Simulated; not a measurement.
# Charge state 0 of Be_Al in AlP (F-43m), part 2 of 3

One charge state (0) of a substitutional impurity in AlP (F-43m), run in a cell of 64 host atoms with 1 Al taken out and 1 Be put in.

Plane-wave PAW DFT, PBE; relaxation and single points of a defect supercell.

So far: The starting structure; Relaxing the atoms, PBE.

### Step 2. Relaxing the atoms, PBE (continued)

Level of this step: plane-wave PAW DFT, PBE; relaxation of all atoms of a defect supercell.

Step by step:

```
step  energy less that of the first step (eV)  largest force component (eV/Å)
   1                                   0.0000                          0.9865
   2                                  -0.9622                          0.3384
   3                                  -1.0473                          0.0342
   4                                  -1.0488                          0.0157
   5                                  -1.0491                          0.0169
   6                                  -1.0495                          0.0249
   7                                  -1.0092                          0.1670
   8                                  -1.0500                          0.0337
   9                                  -1.0109                          0.1981
  10                                  -1.0505                          0.0296
  11                                  -1.0396                          0.2194
  12                                  -1.0509                          0.0141
  13                                  -1.0509                          0.0115
  14                                  -1.0510                          0.0014
```

Relaxation steps 7, 9, 11 were tried and not accepted.

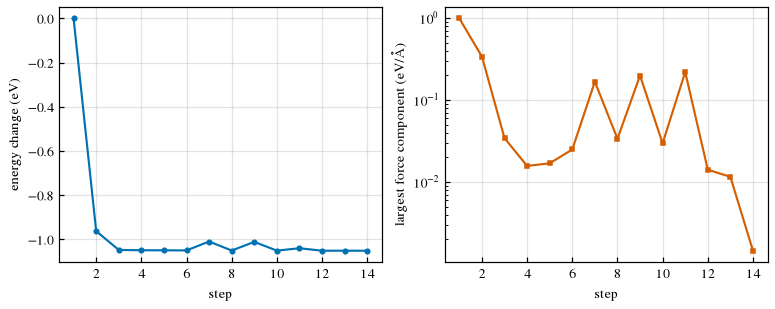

Energy and largest force along the relaxation.

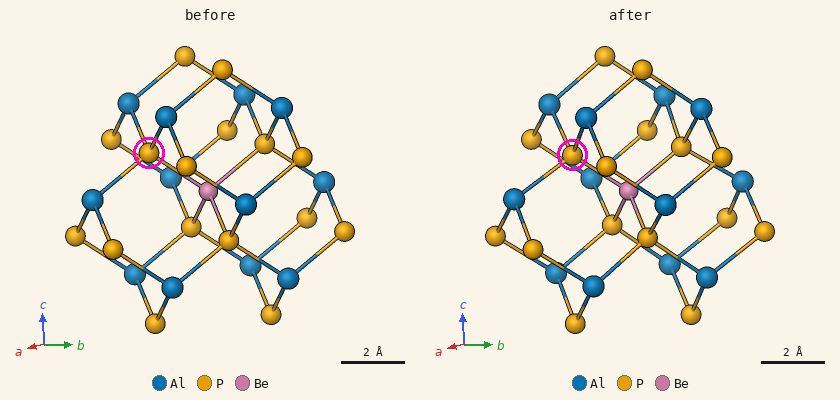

Before and after: the atoms that start within 5 Å of the centre. P46, which moves most, is ringed if it is among them.

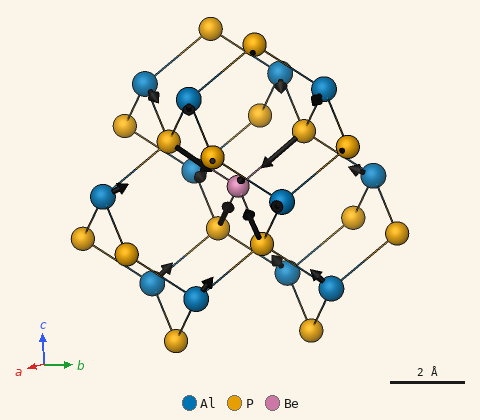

Displacements in the relaxation from the typed sites near the centre, exaggerated, the mean shift taken out; the longest in the cell stands for 0.15 Å.

The atoms that moved most (Å, from the sites as typed, ahead of the random displacement, the mean shift of all atoms taken out):

| atom | dx | dy | dz | length |
| --- | --- | --- | --- | --- |
| P46 | -0.089 | -0.089 | -0.078 | 0.149 |
| P53 | -0.089 | 0.078 | 0.089 | 0.149 |
| P31 | 0.078 | -0.089 | 0.089 | 0.149 |
| P8 | 0.080 | 0.081 | -0.080 | 0.139 |
| Al34 | -0.014 | 0.043 | -0.043 | 0.062 |
| Al12 | 0.042 | -0.014 | -0.043 | 0.062 |
| Al19 | 0.043 | 0.042 | 0.014 | 0.062 |
| Al42 | 0.023 | -0.035 | -0.042 | 0.059 |

The largest force component ends at 0.0014 eV/Å, within the tolerance of 0.01 eV/Å. The energy fell by 1.05 eV, counted from the randomly displaced start.

Neighbours of Be57 at the end:

| atom | distance (Å) |
| --- | --- |
| P46 | 2.228 |
| P53 | 2.228 |
| P31 | 2.228 |
| P8 | 2.271 |
| Al59 | 3.820 |
| Al60 | 3.820 |
| Al58 | 3.820 |
| Al44 | 3.839 |
| Al42 | 3.840 |
| Al51 | 3.840 |
| Al50 | 3.840 |
| Al27 | 3.840 |
| Al28 | 3.840 |
| Al34 | 3.855 |
| Al12 | 3.855 |
| Al19 | 3.855 |

### Step 3. Levels and charges at this geometry

The relaxed structure is kept and the sampling changed to a 2×2×2 shifted mesh. This run also reports how far each state near the gap is spread, and the spin density at the nuclei.

The sampling is now a 2×2×2 shifted mesh.

Contents of q0_M1.point/input.yaml:

```yaml
crystal:
  checkpoint: "../q0_M1.relax_smeared.run"
  host: checkpoint
basis:
  ecutwfc: 420
  xc_grid: 2
hamiltonian:
  xc: pbe
kpoints:
  mp_grid: { grid: [2, 2, 2], shift: [0.5, 0.5, 0.5] }
magnetization:
  spin_polarized: true
  initial_magnetization: 1
  spin_locking: { lock_magnetization: hard }
scf:
  occupations: { method: fermi_dirac, width: 0.01 }
  max_iter: 60
output:
  forces: true
  eigenvalues: true
  charged_corrections:
    epsilon: 8.12
    static_epsilon: 10.38
    defect_position: [0.5, 0.5, 0.5]
  eigenstates: { localisation: true }
  populations: true
  efg: {}
  band_densities: [{ bands: [v1, v1] }, { bands: [c1, c1] }]
  write_density: true
  write_potential: true
  volumetric_format: npy
checkpoint:
  read: "../q0_M1.relax_smeared.run"
  write: "../q0_M1.point.run"
  compress: false
  write_wavefunctions: false
  write_every: 100000
```

Started as:

```
> dft run input.yaml --threads 4 --pin off --max-ram 9420MiB --backend cpu --events-out ev --progress --plain --runs-dir out
```

Numbers of over 12 decimals in the logs are rounded to 6 here.

The log of the run:

```text
[...]
Warning: the atoms were moved onto the symmetric positions of the space group found under crystal.symmetry.tolerance 1.0e-5 (fractional; [...]
Warning: checkpoint.read: the run can stay near the saved state's solution: 59 site(s) moved relative to the saved geometry (max |Δs| = 6.176e-6 fractional); [...]
crystal.checkpoint: the structure is that of <dir>, a `relax` run, at its step 14: its result, under pbe at a charge of 0 e; 64 atoms read, 0 with a starting moment; crystal.structure_sha256 for this input is
[...]
Crystal: 64 atoms, lattice volume = 1336.132 Å³
Basis set: ecut = 420 eV, 26001 PW (Γ), exchange–correlation on 150×150×150 points (8 copies of the dense FFT grid, shifted against one another)
Bands: 192, of which v1, the nominal top of the filled ones, is band 128 counted from 1 (127 counted from 0)
Symmetry: 2 space group operations
[...]
k-points: 3 of 8 (time reversal used)
[...]
Starting moments: Σ|m| = 1 μB on 64 of 64 sites; this step starts from the density that it was given
[...]
iter 1 solved again at ethr=3.36e-5 eV; its pass at ethr=3.10e-3 eV (dr2=8.57e-2 eV) is discarded
SCF iter   1: F=—  HF=-40975.731935 eV  |F-HF|=—  |Δ(HF+E_count)|=         —  Δρ=9.86e-4 (↑9.00e-4 ↓9.86e-4)  dr2=8.61e-2  dr2_m=6.49e-4  M=1.000 μB ∫|m|=1.042 μB  β_m=0.30  ethr=3.36e-5  ⟨swp⟩=8.7  Hψ=9556  notcnv=0  defer=6
[...]
spin=Collinear: Resta preconditioning applied to the charge; magnetization (m = ρ↑ − ρ↓) channel mixes plain (no charge-response kernel on spin).
SCF iter   2: F=—  HF=-40975.717723 eV  |F-HF|=—  |Δ(HF+E_count)|=   1.42e-2  Δρ=6.94e-4 (↑6.22e-4 ↓6.94e-4)  dr2=4.00e-2  dr2_m=3.50e-4  M=1.000 μB ∫|m|=1.043 μB  β_m=0.62  ethr=3.36e-5  ⟨swp⟩=2.0  Hψ=1163  notcnv=0
[...]
SCF iter   8: F=-40975.710460 eV  HF=-40975.710460 eV  |F-HF|=3.64e-11  |Δ(HF+E_count)|=   3.20e-8  Δρ=1.96e-7 (↑1.95e-7 ↓1.96e-7)  dr2=3.81e-9  dr2_m=4.27e-11  M=1.000 μB ∫|m|=1.034 μB  ethr=3.92e-11  ⟨swp⟩=15.5  Hψ=8814  notcnv=0
SCF 1 converged in 8 iterations: F = -40975.710460 eV  dr2 = 3.81e-9
[...]
SCF converged after 8 iterations
Stability checked in part: among states of this total moment the steps that led to this state did not find it unstable. No probe was made; neither looks for a lower state of another moment (fixed_total_moment; see scf.lower_state_search)
Magnetization: 1.0000 μB (128.0000 up, 127.0000 down)
Absolute magnetization: 1.0350 μB (∫|ρ↑−ρ↓|, with the PAW one-centre terms)
[...]
Per-site moments (μB) at R_I (Å): [(0.00183567, 0.983083), (0.00150331, 0.982460), (0.00150215, 0.982422), [... 61 left out ...]
Free energy (F): -40975.710460 eV
[...]
Internal energy: -40975.702710 eV  (E = F + TS)
E sigma→0 (E₀):  -40975.706585 eV
Entropy (-TS):   -0.007750 eV (-0.121 meV/atom)
Fermi energy:    4.641367 (↑ 5.730942, ↓ 4.641367) eV
[...]
--- Forces (eV/Å), atoms counted from 1 ---
  atom   1  Al    -0.01855985    -0.01883608     0.01883608
  atom   2  Al    -0.01477325    -0.02555121     0.02555121
  [... 5 atoms left out ...]
  atom   8  P      0.06272112     0.06281197    -0.06281197
  [... 3 atoms left out ...]
  atom  12  Al    -0.03754972    -0.01728433     0.03739977
  [... 14 atoms left out ...]
  atom  27  Al    -0.03881291    -0.00468118     0.02939681
  [... 3 atoms left out ...]
  atom  31  P      0.05966845    -0.00031953     0.00031953
  [... 2 atoms left out ...]
  atom  34  Al    -0.01711711    -0.03775774     0.03775774
  [... 7 atoms left out ...]
  atom  42  Al    -0.02965541    -0.00424713     0.03915444
  [... 1 atom left out ...]
  atom  44  Al    -0.00471335    -0.02904629     0.03969658
  [... 1 atom left out ...]
  atom  46  P     -0.00004999     0.00039614    -0.05885608
  [... 6 atoms left out ...]
  atom  53  P     -0.00004999     0.05885608    -0.00039614
  [... 3 atoms left out ...]
  atom  57  Be    -0.04006990    -0.03833835     0.03833835
  [... 7 atoms left out ...]
  max |Σ_I F_I| component: 5.51e-6 eV/Å
--- PAW observables at the nuclei: V_zz in 10²¹ V/m², potentials from the cell's mean, atoms counted from 1 ---
  [... 14 lines on atoms farther from the defect left out ...]
  atom   8  P  V_zz =    -0.285303   η = 0.0089   by run symmetry: allowed
            electrostatic potential = -1493.008594 V   contact ρ = 16018.376092 e/Å³   contact ρ_s (e/Å³): all electrons +0.060282, valence +0.041327
  [... 6 lines on atoms farther from the defect left out ...]
  atom  12  Al V_zz =    -0.695874   η = 0.7610   by run symmetry: allowed
[...]
atom  27  Al V_zz =    -0.735420   η = 0.3662   by run symmetry: allowed
[...]
atom  31  P  V_zz =    -1.724350   η = 0.5205   by run symmetry: allowed
[...]
atom  34  Al V_zz =    -0.695678   η = 0.7609   by run symmetry: allowed
[...]
atom  42  Al V_zz =    -0.735845   η = 0.3649   by run symmetry: allowed
[...]
atom  44  Al V_zz =    -0.734909   η = 0.3677   by run symmetry: allowed
[...]
atom  46  P  V_zz =    -1.729383   η = 0.5175   by run symmetry: allowed
[...]
atom  53  P  V_zz =    -1.729383   η = 0.5175   by run symmetry: allowed
[...]
atom  57  Be V_zz =    +0.088691   η = 0.0089   by run symmetry: allowed
[...]
--- Band table (eV; the first three rows and the last of 6) ---
[...]
[... further k-points left out ...]
--- Löwdin populations: 64 sites ---
  site symbol       q [e]    m [muB]
     0     Al      2.6059     0.0007
     1     Al      2.6076    -0.0002
  [... 5 atoms left out ...]
     7      P      5.5233     0.0742
  [... 3 atoms left out ...]
    11     Al      2.6126    -0.0010
  [... 14 atoms left out ...]
    26     Al      2.6117    -0.0004
  [... 3 atoms left out ...]
    30      P      5.5442     0.0481
  [... 2 atoms left out ...]
    33     Al      2.6126    -0.0010
  [... 7 atoms left out ...]
    41     Al      2.6116    -0.0004
  [... 1 atom left out ...]
    43     Al      2.6117    -0.0004
  [... 1 atom left out ...]
    45      P      5.5444     0.0480
  [... 6 atoms left out ...]
    52      P      5.5444     0.0480
  [... 3 atoms left out ...]
    56     Be      0.6202    -0.0010
  [... 7 atoms left out ...]
  spilling = 0.008486 (of n_electrons = 255.000000)
--- Band densities, each state counted as filled ---
  window                                       electrons  max residual (eV)  cut levels
  bands: [v1, v1]                    1.000000 + 1.000000             7.7e-8           2
  bands: [c1, c1]                    1.000000 + 1.000000             1.4e-4           2
```

Wall time 2.3 min (4 threads of Arm Neoverse V2, shared host); peak memory 4.8 GiB.

Reading the cycles: dr2 is the Hartree energy of the density residual (eV), the measure of convergence; HF is the Harris–Foulkes estimate of the energy, which meets the free energy F at convergence.

Under PBE at a 2×2×2 shifted mesh the largest force component on this structure is 0.06 eV/Å.

From eigenstates.tsv, first k-point; energies on the run's zero. The participation number counts the atoms that a state is spread over, of 64; bands count from 0.

```
spin  band  energy (eV)  occupation  participation  largest share on  share
down   122        4.154        1.00           22.5                P8   0.15
down   123        4.307        1.00           44.2               P16   0.04
down   124        4.343        1.00           41.9                P8   0.05
down   125        4.343        1.00           41.9               P31   0.06
down   126        4.630        0.76           47.1               P46   0.05
down   127        4.630        0.76           47.0               P31   0.05
down   128        6.842        0.00           60.6              Al10   0.02
down   129        6.842        0.00           60.6              Al35   0.02
down   130        6.847        0.00           60.4               Al1   0.02
down   131        7.511        0.00           61.1              Al33   0.02
down   132        7.511        0.00           61.1               Al9   0.02
  up   122        4.101        1.00           24.0                P8   0.14
  up   123        4.291        1.00           44.2               P16   0.04
  up   124        4.324        1.00           42.2               P46   0.05
  up   125        4.324        1.00           42.2               P31   0.06
  up   126        4.610        1.00           47.4               P46   0.04
  up   127        4.611        1.00           47.4               P31   0.05
  up   128        6.836        0.00           60.6              Al10   0.02
  up   129        6.836        0.00           60.6              Al35   0.02
  up   130        6.841        0.00           60.4               Al1   0.02
  up   131        7.505        0.00           61.1              Al33   0.02
  up   132        7.505        0.00           61.1               Al9   0.02
```

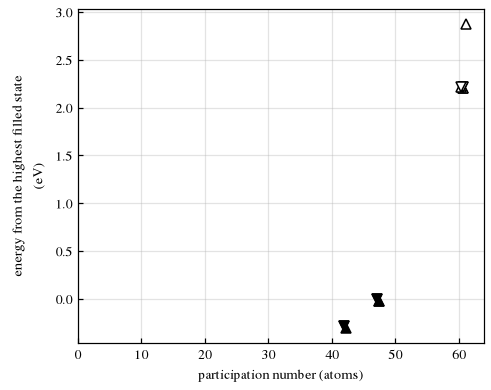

States next to the filling edge at the first k-point: energy against spread. Filled marks are occupied, open marks empty; triangles up and down are the spins.

Löwdin populations of the atoms near the centre, and their excess over far atoms of the same element, which can also hold differences between inequivalent host sites (the log counts sites from 0):

```
atom  distance from the centre (Å)  electrons  excess
Be57                          0.03      0.620       -
 P46                          2.23      5.544   0.216
 P31                          2.24      5.544   0.216
 P53                          2.24      5.544   0.216
  P8                          2.24      5.523   0.195
Al12                          3.83      2.613   0.006
Al42                          3.83      2.612   0.005
Al34                          3.83      2.613   0.006
```

The atoms' spheres hold 0.57 of the 1 μB, none over 0.04 μB.

Isotropic hyperfine couplings from the contact spin densities (Fermi contact term with core polarisation, no dipolar part), the largest:

```
atom  isotope  distance from the centre (Å)  contact spin density (e/Å³)  A (MHz)
  P8      31P                          2.24                       0.0603     16.2
 P31      31P                          2.24                       0.0235      6.3
 P46      31P                          2.23                       0.0234      6.3
 P53      31P                          2.24                       0.0234      6.3
Al12     27Al                          3.83                      -0.0316     -5.5
Al19     27Al                          3.84                      -0.0316     -5.5
Al34     27Al                          3.83                      -0.0316     -5.5
Al27     27Al                          3.84                      -0.0277     -4.8
Al28     27Al                          3.85                      -0.0277     -4.8
Al42     27Al                          3.83                      -0.0277     -4.8
```

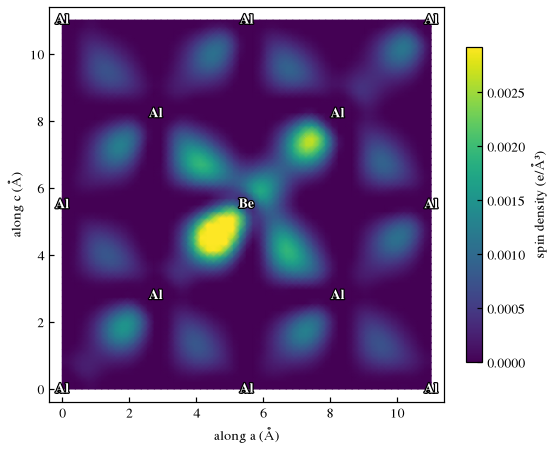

Spin density in the ac plane at fractional y = 0.500, through the centre, with atoms of Al and Be within 0.45 Å of it.

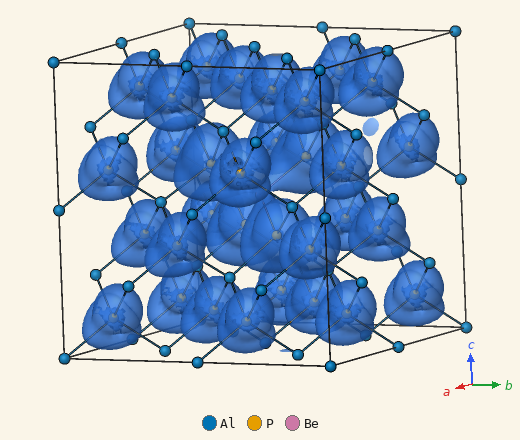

Surface of spin density = 0.0014 e/Å³, which holds about 70 % of the integral of its size. Bonds to atoms that aren't drawn are left out.

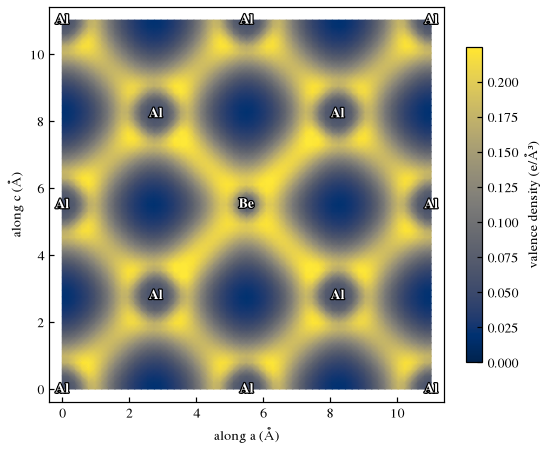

Valence density in the ac plane at fractional y = 0.500, through the centre, with atoms of Al and Be within 0.45 Å of it. It is the smooth field of the valence electrons, not physical close to the nuclei.

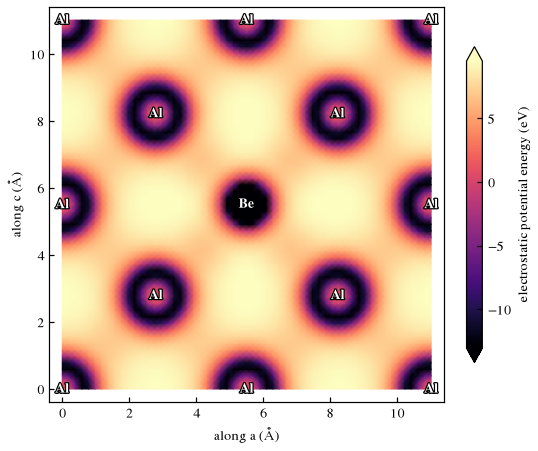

Electrostatic potential energy in the ac plane at fractional y = 0.500, through the centre, with atoms of Al and Be within 0.45 Å of it. With pseudopotentials it is smooth inside the atoms' cores, unlike the true potential.

(Continued in part 3 of 3.)

[Logs are printed without paths, hosts, clocks, repeated set-up lines and the standing remarks that a program may print on its own settings, such as how far it seeks lower states.]

[Hosts, paths, dates, database ids (printed as entryN), source tags and the programs' standing remarks are cut or masked in the printed files.]

[A defect's name tells the site on which it was built; relaxed atoms can leave that site.]

[For some hosts the program warned that the k-mesh of the response run may be too coarse for force constants and the static dielectric constant; such warnings are not shown here.]
